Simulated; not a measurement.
# TiBe₂: which moments are parallel?

TiBe₂, cubic, space group Fd3̄m (No. 227). Collinear spins, PBEsol. Arrows show the moments; their direction in space is only a way to draw them. Other atoms are drawn small. Thin lines mark a cell that repeats in the calculation.

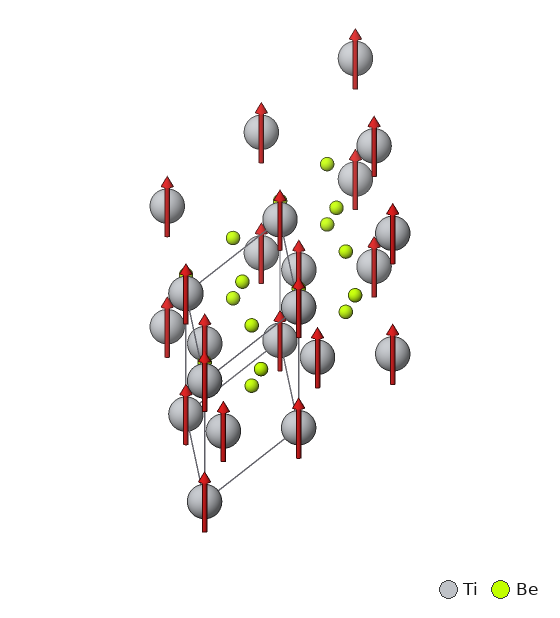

The Ti atoms carry 0.69 μB each, as the program attributes them to the atoms. All Ti moments point the same way: the order is ferromagnetic. Whether this order is the lowest in energy takes runs of other orders to tell.

Run time: 6.9 s on 4 threads of Intel Xeon Platinum 8488C (Sapphire Rapids), shared host (SCF, PBEsol, spin-polarised, TiBe2, 6 atoms, k-mesh 12×12×12, cutoff 420 eV).
